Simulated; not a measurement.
## Single-point calculation, with input and output: BSi$_{4}$H$_{11}$Cl$_{2}$O$_{2}$

The run: single-point calculation of BSi$_{4}$H$_{11}$Cl$_{2}$O$_{2}$. Method and program: RKS PBE0-D4/def2-TZVPP.

The geometry is the reactant side of a reaction. The reaction was set up to form B1–O10 and Cl2–H9 and to break B1–Cl2 and H9–O10 (atoms counted from 1 in the order of the input); sticks are drawn by distance alone. The geometry comes from this level: PBE0-D4/def2-TZVP.

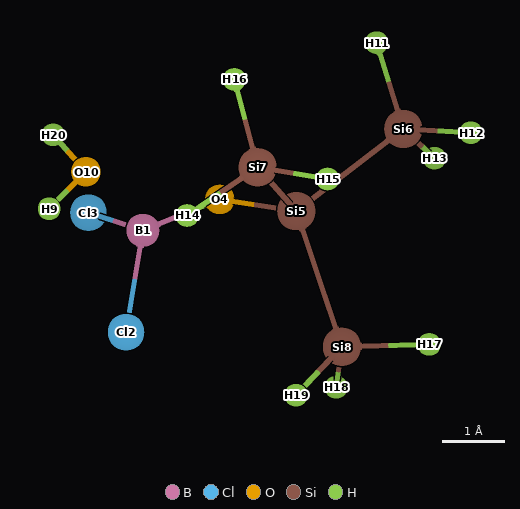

Fig. 1: The input geometry (ball-and-stick view, seen at a tilt; atoms are numbered from 1 in the order of the input). Bond lengths as drawn: B–Cl 1.82 to 1.84 Å, B–O 1.36 Å, H–O 0.97 Å, H–Si 1.49 Å, O–Si 1.67 Å and Si–Si 2.34 to 2.35 Å.

Input
```yaml
crystal:
  periodic: [false, false, false]
  atoms:
    - {symbol: B, position_ang: [-1.146878, -1.500130, -1.240203]}
    - {symbol: Cl, position_ang: [-0.049811, -2.864518, -0.674017]}
    - {symbol: Cl, position_ang: [-2.064689, -1.869093, -2.770891]}
    - {symbol: O, position_ang: [-0.672399, -0.230588, -1.137804]}
    - {symbol: Si, position_ang: [0.383307, 0.504204, -0.079462]}
    - {symbol: Si, position_ang: [0.512530, 2.751556, -0.717225]}
    - {symbol: Si, position_ang: [-0.427779, 0.376811, 2.119004]}
    - {symbol: Si, position_ang: [2.535471, -0.435608, -0.143789]}
    - {symbol: H, position_ang: [-2.331394, -2.502191, 0.356553]}
    - {symbol: O, position_ang: [-2.406704, -1.623178, -0.041676]}
    - {symbol: H, position_ang: [-0.836240, 3.380365, -0.727404]}
    - {symbol: H, position_ang: [1.366454, 3.468413, 0.269442]}
    - {symbol: H, position_ang: [1.119212, 2.894185, -2.068019]}
    - {symbol: H, position_ang: [-0.584573, -1.039953, 2.551834]}
    - {symbol: H, position_ang: [0.545437, 1.040327, 3.030037]}
    - {symbol: H, position_ang: [-1.746614, 1.054462, 2.259437]}
    - {symbol: H, position_ang: [3.495116, 0.626921, 0.272775]}
    - {symbol: H, position_ang: [2.872812, -0.863833, -1.526999]}
    - {symbol: H, position_ang: [2.685953, -1.585680, 0.784948]}
    - {symbol: H, position_ang: [-3.249209, -1.582470, -0.516740]}
basis:
  gaussian: {orbitals: def2-TZVPP}
hamiltonian: {xc: pbe0, dispersion: d4}
output: {orbitals: {seedname: orbitals}}
```

Run on 4 CPU threads and a GPU, shared host.

Launch command:
```bash
dft run in.yaml --threads 4 --pin off --events-out ev --progress --plain --max-ram 66560MiB --backend cuda --devices 0, --max-vram 37GiB
```

Output
```
Functional definition: PBE0
  name "PBE0"
  cite "Adamo & Barone, J. Chem. Phys. 110, 6158 (1999) doi:10.1063/1.478522"
  cite "Perdew, Burke & Ernzerhof, Phys. Rev. Lett. 77, 3865 (1996) doi:10.1103/PhysRevLett.77.3865"
  parent pbe
  parameter a = 0.25
  parameter kappa = 0.804
  parameter beta = 0.06672455060314922
  exchange = (1 - a)*pbe_x(kappa = kappa, mu = beta*pi^2/3) + a*exact_x
  correlation = pbe_c(beta = beta)
2934 factors; their error is unknown
mean field evaluation 1: about -61479.7808 eV, gradient 6.6e1 eV
mean field evaluation 2: about -61466.1275 eV, gradient 1.1e2 eV
mean field evaluation 4: about -61486.9434 eV, gradient 6.4e0 eV
mean field evaluation 8: about -61487.0090 eV, gradient 3.1e-1 eV
mean field evaluation 16: about -61487.1477 eV, gradient 3.4e-4 eV
mean field -61487.14772969 eV, -2259.6110015806 hartree, gradient 8.0e-5 eV, S^2 0.000000; 0 other end points of the search recorded, 0 dependent functions left out
reference -61487.14778029 eV, -2259.6110034399 hartree; 61, 61 occupied and 438, 438 virtual orbitals, 2934 factors
Total energy: -61487.81417219 eV, -2259.6354928905 hartree
```

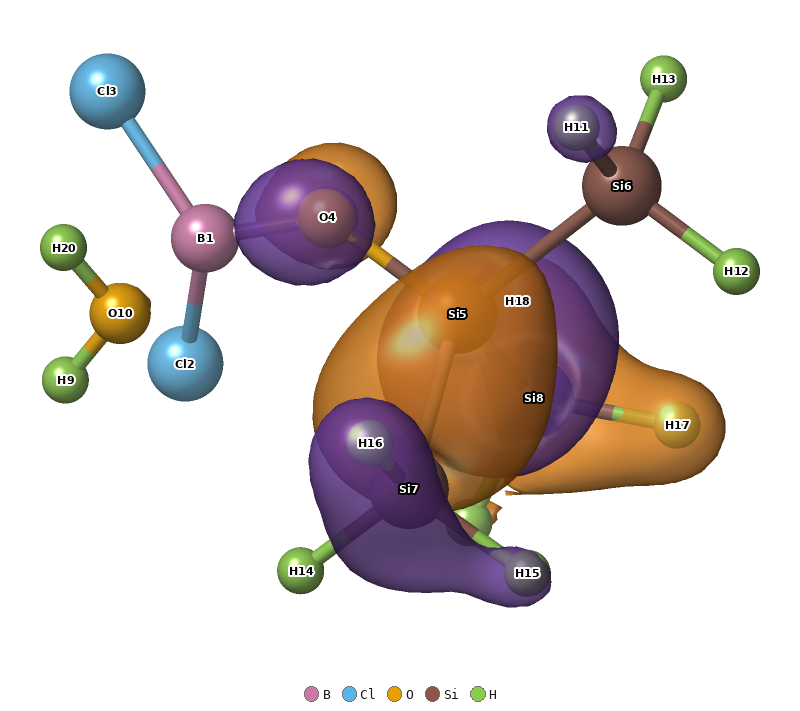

Fig. 2: One frontier orbital at ±0.1 Å⁻³ᐟ² (orange and purple are the two phases), seen from the side. The HOMO, at −7.53 eV. By Hirshfeld shares it lies mainly on Si5 (25 %), Si8 (25 %), Si7 (20 %) and O4 (10 %).

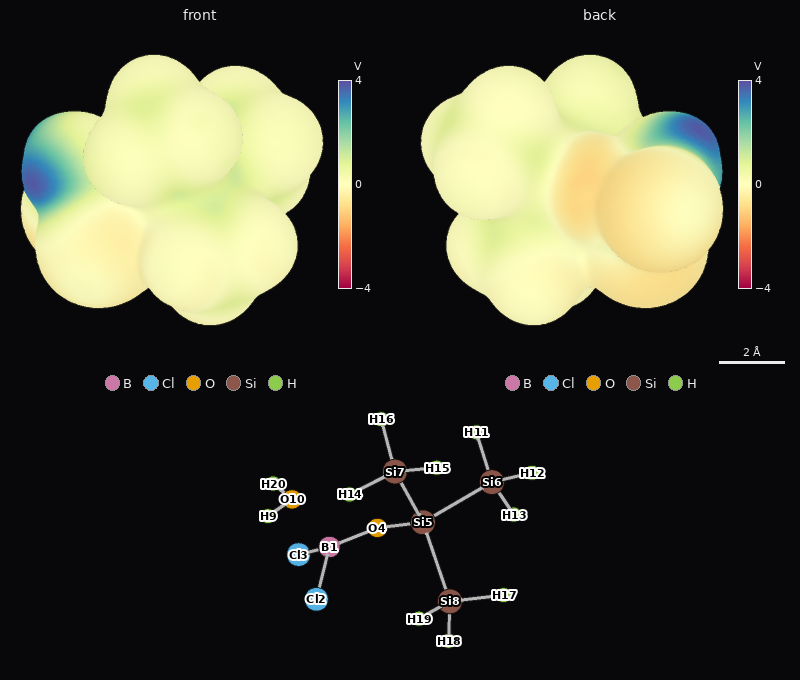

Fig. 3: The electrostatic potential painted on the density surface at 0.002 e/bohr³, seen face on and from behind; red is negative and blue positive. The bare structure is drawn below in the same view. A positive charge is drawn to the negative regions and a negative charge to the positive ones.

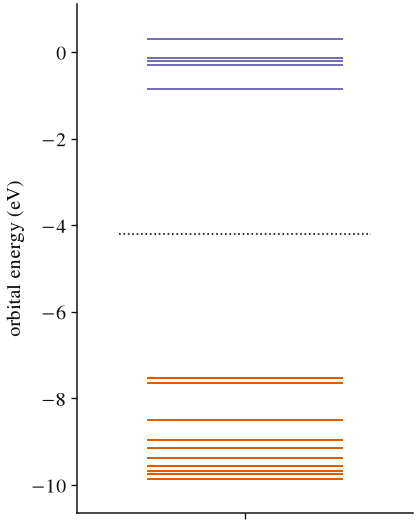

Fig. 4: Orbital energies near the frontier; the dotted line parts filled from empty levels, and levels within 0.02 eV of each other stand side by side. Highest filled −7.53 eV, lowest empty −0.85 eV, 6.68 eV apart.

Key numbers

- outcome: converged
- total energy: −61487.8142 eV
- mean-field energy: −61487.1478 eV
- dispersion energy: −0.6664 eV
- SCF solution under orbital rotations: stable
- HOMO: −7.53 eV
- LUMO: −0.85 eV
- wall time: 4.9 s (CPU time 5.3 s)
- peak memory: 1.2 GiB

Hardware: one NVIDIA H100 GPU, with 4 threads of AMD EPYC 7R13. The machine and GPU were shared with other jobs. The program was a development build.
